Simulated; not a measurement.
## Geometry relaxation, with input and output: SiNH$_{8}$O (charge +1)

The run: geometry relaxation of SiNH$_{8}$O, charge +1. Method and program: RKS PBE0-D4/def2-TZVP.

Figures and captions count atoms from 1; the log counts them from 0 in places.

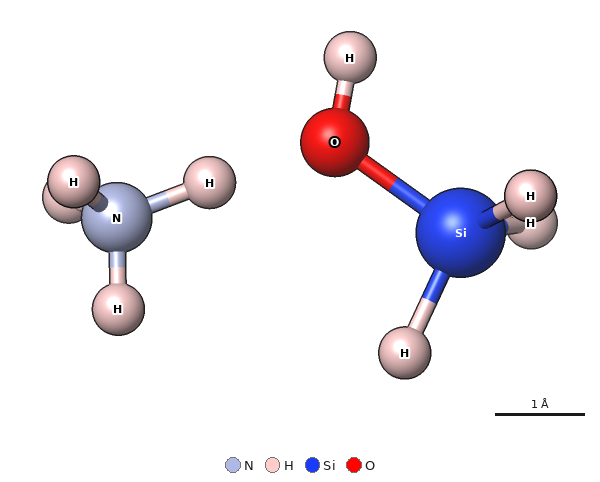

Fig. 1: The input geometry (ball-and-stick view, seen at an oblique angle).

## Input file
```yaml
crystal:
  periodic: [false, false, false]
  atoms:
    - {symbol: N, position_ang: [-0.639991, -0.153096, -1.847286]}
    - {symbol: H, position_ang: [-0.152336, -0.382867, -0.867111]}
    - {symbol: H, position_ang: [0.064261, -0.118992, -2.603610]}
    - {symbol: H, position_ang: [-1.115021, 0.764262, -1.799697]}
    - {symbol: H, position_ang: [-1.343498, -0.873633, -2.081318]}
    - {symbol: Si, position_ang: [0.460563, 0.491797, 1.806970]}
    - {symbol: O, position_ang: [0.469016, -0.616768, 0.457942]}
    - {symbol: H, position_ang: [-0.207646, -0.168000, 2.971196]}
    - {symbol: H, position_ang: [1.869038, 0.894449, 2.113042]}
    - {symbol: H, position_ang: [-0.349864, 1.620915, 1.247666]}
    - {symbol: H, position_ang: [0.945278, -1.458166, 0.602306]}
basis:
  gaussian: {orbitals: def2-TZVP}
total_charge: 1
hamiltonian: {xc: pbe0, dispersion: d4}
relax: {f_tol: 0.005, max_steps: 200}
```

Command:
```bash
dft run in.yaml --threads 4 --pin off --events-out ev --progress --plain --max-ram 9574MiB
```

## Log
```
Functional definition: PBE0
  name "PBE0"
  cite "Adamo & Barone, J. Chem. Phys. 110, 6158 (1999) doi:10.1063/1.478522"
  cite "Perdew, Burke & Ernzerhof, Phys. Rev. Lett. 77, 3865 (1996) doi:10.1103/PhysRevLett.77.3865"
  parent pbe
  parameter a = 0.25
  parameter kappa = 0.804
  parameter beta = 0.06672455060314922
  exchange = (1 - a)*pbe_x(kappa = kappa, mu = beta*pi^2/3) + a*exact_x
  correlation = pbe_c(beta = beta)
926 factors; their error is unknown
mean field evaluation 1: about -11519.7401 eV, gradient 9.4e1 eV
mean field evaluation 2: about -11499.2895 eV, gradient 1.3e2 eV
mean field evaluation 4: about -11533.9693 eV, gradient 9.2e0 eV
mean field evaluation 8: about -11534.1120 eV, gradient 2.4e-2 eV
mean field evaluation 16: about -11534.1436 eV, gradient 3.5e-5 eV
mean field -11534.14358524 eV, -423.8719586344 hartree, gradient 3.5e-5 eV, S^2 0.000000; 0 other end points of the search recorded, 0 dependent functions left out
the calculation of the forces begins
reference -11534.14361739 eV, -423.8719598158 hartree; 18, 18 occupied and 129, 129 virtual orbitals, 926 factors
relax step   1: F+E_penalty+E_count = -11534.23797870 eV  Δ(F+E_penalty+E_count) = +0.000e0 eV  max|allowed force component| = 7.647e-1 eV/Å  Δτ_max = 0.0000 Å  (25 SCF iters, accepted)
these checks for a lower state are left out or cut short: starts, cluster_reference, orbital_swaps, neighbouring_geometries, increment
926 factors; their error is unknown
mean field -11534.18849072 eV, -423.8736088802 hartree, gradient 1.0e-5 eV, S^2 0.000000; 0 other end points of the search recorded, 0 dependent functions left out
the calculation of the forces begins
reference -11534.18852266 eV, -423.8736100541 hartree; 18, 18 occupied and 129, 129 virtual orbitals, 926 factors
relax step   2: F+E_penalty+E_count = -11534.28357555 eV  Δ(F+E_penalty+E_count) = -4.560e-2 eV  max|allowed force component| = 4.891e-1 eV/Å  Δτ_max = 0.0323 Å  (29 SCF iters, accepted)
these checks for a lower state are left out or cut short: starts, cluster_reference, orbital_swaps, neighbouring_geometries, increment
926 factors; their error is unknown
mean field -11534.19910306 eV, -423.8739988764 hartree, gradient 1.0e-5 eV, S^2 0.000000; 0 other end points of the search recorded, 0 dependent functions left out
the calculation of the forces begins
reference -11534.19913489 eV, -423.8740000463 hartree; 18, 18 occupied and 129, 129 virtual orbitals, 926 factors
relax step   3: F+E_penalty+E_count = -11534.29445435 eV  Δ(F+E_penalty+E_count) = -1.088e-2 eV  max|allowed force component| = 1.821e-1 eV/Å  Δτ_max = 0.0110 Å  (30 SCF iters, accepted)
these checks for a lower state are left out or cut short: starts, cluster_reference, orbital_swaps, neighbouring_geometries, increment
926 factors; their error is unknown
mean field evaluation 32: about -11534.1683 eV, gradient 2.7e-2 eV
mean field -11534.20077103 eV, -423.8740601733 hartree, gradient 1.2e-5 eV, S^2 0.000000; 0 other end points of the search recorded, 0 dependent functions left out
the calculation of the forces begins
reference -11534.20080264 eV, -423.8740613348 hartree; 18, 18 occupied and 129, 129 virtual orbitals, 926 factors
relax step   4: F+E_penalty+E_count = -11534.29567277 eV  Δ(F+E_penalty+E_count) = -1.218e-3 eV  max|allowed force component| = 2.209e-1 eV/Å  Δτ_max = 0.0690 Å  (29 SCF iters, accepted)
these checks for a lower state are left out or cut short: starts, cluster_reference, orbital_swaps, neighbouring_geometries, increment
926 factors; their error is unknown
mean field -11534.20366957 eV, -423.8741666925 hartree, gradient 9.9e-6 eV, S^2 0.000000; 0 other end points of the search recorded, 0 dependent functions left out
the calculation of the forces begins
reference -11534.20370128 eV, -423.8741678581 hartree; 18, 18 occupied and 129, 129 virtual orbitals, 926 factors
relax step   5: F+E_penalty+E_count = -11534.29880414 eV  Δ(F+E_penalty+E_count) = -3.131e-3 eV  max|allowed force component| = 3.808e-2 eV/Å  Δτ_max = 0.0365 Å  (29 SCF iters, accepted)
these checks for a lower state are left out or cut short: starts, cluster_reference, orbital_swaps, neighbouring_geometries, increment
926 factors; their error is unknown
mean field -11534.20372616 eV, -423.8741687724 hartree, gradient 9.6e-6 eV, S^2 0.000000; 0 other end points of the search recorded, 0 dependent functions left out
the calculation of the forces begins
reference -11534.20375790 eV, -423.8741699389 hartree; 18, 18 occupied and 129, 129 virtual orbitals, 926 factors
relax step   6: F+E_penalty+E_count = -11534.29872427 eV  Δ(F+E_penalty+E_count) = +7.987e-5 eV  max|allowed force component| = 3.587e-2 eV/Å  Δτ_max = 0.0105 Å  (30 SCF iters, rejected (line search))
these checks for a lower state are left out or cut short: starts, cluster_reference, orbital_swaps, neighbouring_geometries, increment
926 factors; their error is unknown
mean field -11534.20386812 eV, -423.8741739893 hartree, gradient 9.5e-6 eV, S^2 0.000000; 0 other end points of the search recorded, 0 dependent functions left out
the calculation of the forces begins
reference -11534.20389984 eV, -423.8741751548 hartree; 18, 18 occupied and 129, 129 virtual orbitals, 926 factors
relax step   7: F+E_penalty+E_count = -11534.29892856 eV  Δ(F+E_penalty+E_count) = -1.244e-4 eV  max|allowed force component| = 1.650e-2 eV/Å  Δτ_max = 0.0051 Å  (30 SCF iters, accepted)
these checks for a lower state are left out or cut short: starts, cluster_reference, orbital_swaps, neighbouring_geometries, increment
926 factors; their error is unknown
mean field evaluation 64: about -11534.2039 eV, gradient 9.5e-6 eV
mean field -11534.20390233 eV, -423.8741752464 hartree, gradient 9.5e-6 eV, S^2 0.000000; 0 other end points of the search recorded, 0 dependent functions left out
the calculation of the forces begins
reference -11534.20393404 eV, -423.8741764119 hartree; 18, 18 occupied and 129, 129 virtual orbitals, 926 factors
relax step   8: F+E_penalty+E_count = -11534.29894648 eV  Δ(F+E_penalty+E_count) = -1.792e-5 eV  max|allowed force component| = 6.753e-4 eV/Å  Δτ_max = 0.0050 Å  (30 SCF iters, accepted)
these checks for a lower state are left out or cut short: starts, cluster_reference, orbital_swaps, neighbouring_geometries, increment
926 factors; their error is unknown
mean field -11534.20392861 eV, -423.8741762121 hartree, gradient 9.5e-6 eV, S^2 0.000000; 0 other end points of the search recorded, 0 dependent functions left out
the calculation of the forces begins
reference -11534.20396032 eV, -423.8741773777 hartree; 18, 18 occupied and 129, 129 virtual orbitals, 926 factors
relax step   9: F+E_penalty+E_count = -11534.29895484 eV  Δ(F+E_penalty+E_count) = -8.362e-6 eV  max|allowed force component| = 4.605e-3 eV/Å  Δτ_max = 0.0072 Å  (30 SCF iters, accepted)
```

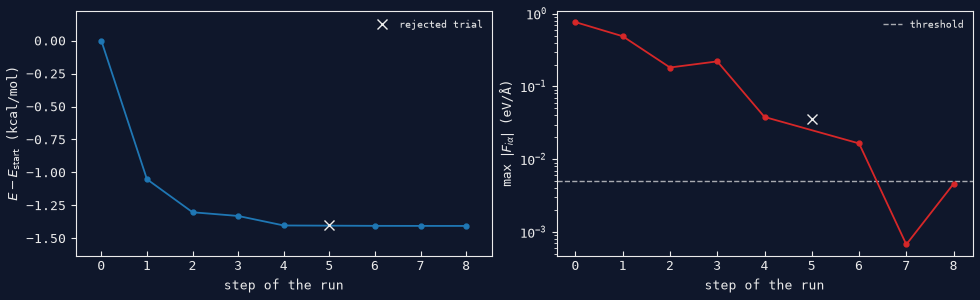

Fig. 2: Progress of the relaxation, step by step (the first geometry is step 0 here and step 1 in the log).

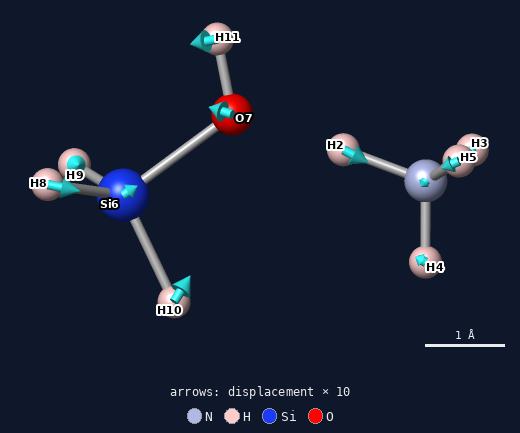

Fig. 3: The starting structure with the displacements as teal arrows, magnified 10 times (ball-and-stick view, seen at a tilt). The two geometries are laid on each other by the best rigid fit. Over 8 geometry steps the energy falls by 1.41 kcal/mol. Largest force component: 0.76 eV/Å at the start, 0.0046 eV/Å at the end. The line search rejected the trial step at point 5 (counted from 0) and went back. The atom that moves furthest after the best rigid fit is H8 (0.043 Å). By element the largest moves are H 0.043 Å, O 0.036 Å, Si 0.022 Å, N 0.010 Å. Among the contacts that change: Si6–O7 1.746 → 1.703 Å, N1–H2 1.119 → 1.080 Å, Si6–H10 1.498 → 1.480 Å, O7–H11 0.978 → 0.962 Å. (Atoms are counted from 1 in the order of the input.)

```
926 factors; their error is unknown
mean field -11534.20392861 eV, -423.8741762121 hartree, gradient 5.5e-5 eV, S^2 0.000000; 1 other end points of the search recorded, 0 dependent functions left out
the calculation of the forces begins
reference -11534.20396032 eV, -423.8741773777 hartree; 18, 18 occupied and 129, 129 virtual orbitals, 926 factors
Total energy: -11534.29898656 eV, -423.8776695274 hartree
Atom 0 at    -0.644945    -0.147902    -1.840318 Å, force     0.000469     0.002522     0.004605 eV/Å
Atom 1 at    -0.166241    -0.369590    -0.897674 Å, force    -0.000336    -0.000706    -0.000520 eV/Å
Atom 2 at     0.047024    -0.116830    -2.588560 Å, force     0.000142    -0.000576    -0.000856 eV/Å
Atom 3 at    -1.110805     0.757787    -1.786524 Å, force    -0.000431    -0.000365    -0.001740 eV/Å
Atom 4 at    -1.339633    -0.861282    -2.059769 Å, force     0.000122    -0.000542    -0.000355 eV/Å
Atom 5 at     0.460032     0.478500     1.788949 Å, force     0.000232     0.000238    -0.001299 eV/Å
Atom 6 at     0.494552    -0.613736     0.483378 Å, force     0.000056    -0.001068    -0.000124 eV/Å
Atom 7 at    -0.221473    -0.163432     2.931174 Å, force     0.000140     0.000411    -0.000058 eV/Å
Atom 8 at     1.843931     0.879447     2.113552 Å, force    -0.000652    -0.000179     0.000652 eV/Å
Atom 9 at    -0.328044     1.596554     1.222944 Å, force     0.000370    -0.000642     0.000231 eV/Å
Atom 10 at     0.965405    -1.439615     0.632949 Å, force    -0.000113     0.000906    -0.000536 eV/Å
Dipole moment:    -0.423261    -0.284166    -1.447378 e Å
```

## Trajectory as extended XYZ (Å, eV, eV/Å), 9 frames, from step=1 to step=9
```
11
Properties=species:S:1:pos:R:3:forces:R:3 step=1 energy=-11534.23798
N    -0.6400   -0.1531   -1.8473   -0.0370   0.0200  -0.0780
H    -0.1523   -0.3829   -0.8671   -0.2520   0.1280  -0.4895
H     0.0643   -0.1190   -2.6036   -0.4171  -0.0193   0.4524
H    -1.1150    0.7643   -1.7997    0.2834  -0.5420  -0.0293
H    -1.3435   -0.8736   -2.0813    0.4169   0.4206   0.1438
Si    0.4606    0.4918    1.8070   -0.0198  -0.2705  -0.3790
O     0.4690   -0.6168    0.4579    0.3655  -0.1031   0.7647
H    -0.2076   -0.1680    2.9712    0.1576   0.1204  -0.3085
H     1.8690    0.8944    2.1130   -0.3382  -0.1269  -0.1125
H    -0.3499    1.6209    1.2477    0.1936  -0.2668   0.1202
H     0.9453   -1.4582    0.6023   -0.3529   0.6395  -0.0842
11
Properties=species:S:1:pos:R:3:forces:R:3 step=2 energy=-11534.28358
N    -0.6361   -0.1517   -1.8348    0.0248  -0.0061   0.0549
H    -0.1544   -0.3728   -0.8643   -0.1509   0.0637  -0.3046
H     0.0612   -0.1215   -2.5827   -0.0964  -0.0071   0.1224
H    -1.1069    0.7556   -1.7934    0.0743  -0.1362   0.0003
H    -1.3310   -0.8670   -2.0623    0.1086   0.0998   0.0475
Si    0.4556    0.4918    1.7974    0.0098  -0.2942  -0.3638
O     0.4689   -0.6071    0.4615    0.1287   0.1291   0.4891
H    -0.2062   -0.1771    2.9402    0.0352   0.0483  -0.0598
H     1.8544    0.8791    2.0900   -0.0849  -0.0128  -0.0059
H    -0.3445    1.6092    1.2401    0.0429  -0.0472   0.0490
H     0.9387   -1.4386    0.6083   -0.0921   0.1628  -0.0291
11
Properties=species:S:1:pos:R:3:forces:R:3 step=3 energy=-11534.29445
N    -0.6361   -0.1511   -1.8331    0.0412  -0.0151   0.0910
H    -0.1605   -0.3663   -0.8704   -0.0854   0.0316  -0.1821
H     0.0608   -0.1224   -2.5754    0.0342  -0.0015  -0.0207
H    -1.1068    0.7516   -1.7952   -0.0159   0.0353   0.0088
H    -1.3254   -0.8667   -2.0572   -0.0235  -0.0324   0.0014
Si    0.4568    0.4851    1.7891   -0.0049  -0.0896  -0.1144
O     0.4698   -0.6022    0.4684    0.0330   0.0840   0.1819
H    -0.2042   -0.1766    2.9294   -0.0106  -0.0035   0.0308
H     1.8481    0.8743    2.0861    0.0243   0.0143   0.0166
H    -0.3395    1.6044    1.2439   -0.0136   0.0270  -0.0050
H     0.9368   -1.4300    0.6146    0.0212  -0.0500  -0.0083
11
Properties=species:S:1:pos:R:3:forces:R:3 step=4 energy=-11534.29567
N    -0.6465   -0.1388   -1.8418    0.0978  -0.0894   0.1497
H    -0.1670   -0.3796   -0.9025   -0.0348   0.0359  -0.0500
H     0.0443   -0.1002   -2.5888    0.0577   0.0016  -0.0430
H    -1.1099    0.7653   -1.7785   -0.0264   0.0771   0.0363
H    -1.3417   -0.8460   -2.0724   -0.0460  -0.0554  -0.0048
Si    0.4584    0.4819    1.7885    0.0446  -0.2209  -0.1603
O     0.5007   -0.6372    0.4981   -0.0665   0.1566   0.0193
H    -0.2146   -0.1568    2.9353   -0.0127   0.0212   0.0423
H     1.8422    0.8917    2.0950    0.0132   0.0338   0.0310
H    -0.3391    1.5778    1.2010   -0.0288   0.0548  -0.0061
H     0.9728   -1.4582    0.6662    0.0020  -0.0153  -0.0144
11
Properties=species:S:1:pos:R:3:forces:R:3 step=5 energy=-11534.29880
N    -0.6418   -0.1456   -1.8382   -0.0013  -0.0113  -0.0142
H    -0.1663   -0.3698   -0.8935   -0.0069   0.0082  -0.0053
H     0.0529   -0.1140   -2.5836    0.0084   0.0016  -0.0057
H    -1.1091    0.7593   -1.7878    0.0000   0.0079   0.0104
H    -1.3346   -0.8591   -2.0621   -0.0069  -0.0066   0.0006
Si    0.4590    0.4787    1.7874    0.0022  -0.0188  -0.0290
O     0.4872   -0.6174    0.4834    0.0119   0.0044   0.0381
H    -0.2106   -0.1644    2.9350   -0.0053  -0.0030   0.0122
H     1.8439    0.8846    2.0978    0.0112   0.0040   0.0085
H    -0.3364    1.5918    1.2243   -0.0088   0.0121  -0.0034
H     0.9555   -1.4441    0.6374   -0.0044   0.0012  -0.0122
11
Properties=species:S:1:pos:R:3:forces:R:3 step=6 energy=-11534.29872 accepted=F
N    -0.6426   -0.1481   -1.8407   -0.0007  -0.0113  -0.0121
H    -0.1673   -0.3700   -0.8960   -0.0040   0.0167   0.0102
H     0.0523   -0.1168   -2.5861    0.0039   0.0010  -0.0039
H    -1.1104    0.7566   -1.7908    0.0005   0.0052   0.0080
H    -1.3351   -0.8626   -2.0633   -0.0041  -0.0034  -0.0009
Si    0.4597    0.4806    1.7909    0.0182  -0.0359  -0.0020
O     0.4881   -0.6128    0.4858   -0.0094  -0.0070  -0.0338
H    -0.2121   -0.1644    2.9366   -0.0050   0.0027   0.0072
H     1.8454    0.8821    2.1053    0.0045   0.0063   0.0049
H    -0.3331    1.5978    1.2314   -0.0047   0.0025  -0.0078
H     0.9550   -1.4426    0.6270    0.0008   0.0232   0.0302
11
Properties=species:S:1:pos:R:3:forces:R:3 step=7 energy=-11534.29893
N    -0.6428   -0.1462   -1.8401   -0.0009  -0.0042  -0.0070
H    -0.1675   -0.3694   -0.8960   -0.0007   0.0014   0.0004
H     0.0521   -0.1142   -2.5857   -0.0012   0.0003   0.0015
H    -1.1096    0.7591   -1.7879    0.0007   0.0006   0.0026
H    -1.3361   -0.8598   -2.0633    0.0008   0.0012   0.0008
Si    0.4601    0.4781    1.7883   -0.0022   0.0002  -0.0005
O     0.4892   -0.6174    0.4853   -0.0074   0.0165  -0.0006
H    -0.2118   -0.1626    2.9367    0.0001  -0.0015   0.0005
H     1.8446    0.8850    2.1028    0.0009  -0.0009   0.0005
H    -0.3352    1.5919    1.2243    0.0003   0.0021  -0.0010
H     0.9569   -1.4445    0.6357    0.0097  -0.0158   0.0028
11
Properties=species:S:1:pos:R:3:forces:R:3 step=8 energy=-11534.29895
N    -0.6437   -0.1469   -1.8403   -0.0004  -0.0003  -0.0003
H    -0.1672   -0.3697   -0.8968    0.0002   0.0001   0.0003
H     0.0501   -0.1150   -2.5868   -0.0003  -0.0003  -0.0001
H    -1.1101    0.7585   -1.7871   -0.0002   0.0004   0.0001
H    -1.3376   -0.8604   -2.0622    0.0001  -0.0002  -0.0001
Si    0.4600    0.4783    1.7886   -0.0001  -0.0002  -0.0006
O     0.4913   -0.6160    0.4847    0.0003   0.0003   0.0004
H    -0.2156   -0.1628    2.9346   -0.0007  -0.0004   0.0000
H     1.8443    0.8827    2.1072    0.0003  -0.0002   0.0003
H    -0.3323    1.5939    1.2236    0.0003   0.0005   0.0000
H     0.9605   -1.4426    0.6347    0.0005   0.0002   0.0000
11
Properties=species:S:1:pos:R:3:forces:R:3 step=9 energy=-11534.29896
N    -0.6449   -0.1479   -1.8403    0.0005   0.0025   0.0046
H    -0.1662   -0.3696   -0.8977   -0.0003  -0.0007  -0.0005
H     0.0470   -0.1168   -2.5886    0.0001  -0.0006  -0.0009
H    -1.1108    0.7578   -1.7865   -0.0004  -0.0004  -0.0017
H    -1.3396   -0.8613   -2.0598    0.0001  -0.0005  -0.0004
Si    0.4600    0.4785    1.7889    0.0002   0.0002  -0.0013
O     0.4946   -0.6137    0.4834    0.0001  -0.0011  -0.0001
H    -0.2215   -0.1634    2.9312    0.0001   0.0004  -0.0001
H     1.8439    0.8794    2.1136   -0.0007  -0.0002   0.0007
H    -0.3280    1.5966    1.2229    0.0004  -0.0006   0.0002
H     0.9654   -1.4396    0.6329   -0.0001   0.0009  -0.0005
```

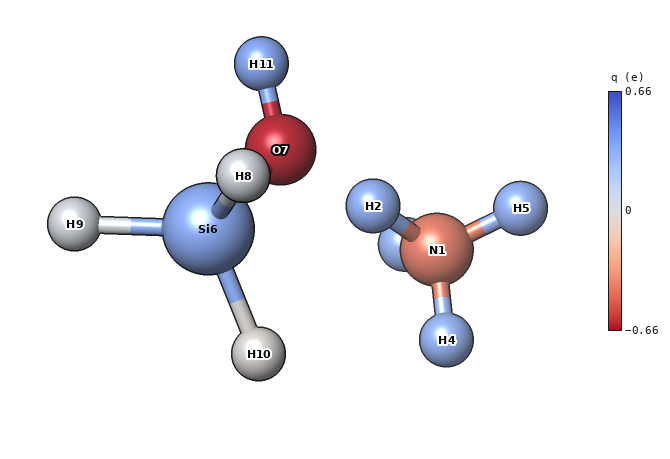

Fig. 4: Mulliken charges, as the colour of each atom (ball-and-stick view, seen at a tilt; atoms are numbered from 1 in the order of the input; Mulliken charges depend strongly on the basis). By element: N −0.44, H −0.01 to +0.37, Si +0.33 and O −0.63 e.

## Summary

| quantity | value |
| --- | --- |
| outcome | converged |
| total energy | −11534.2990 eV |
| mean-field energy | −11534.2040 eV |
| dispersion energy | −0.0950 eV |
| SCF solution under orbital rotations | stable |
| largest force (length of the vector) at the end | 0.005 eV/Å |
| hardware | 4 threads of Arm Neoverse V1, 23 GiB of memory available, shared host |
| wall time | 15 s (CPU time 52 s) |
| peak memory | 0.27 GiB |
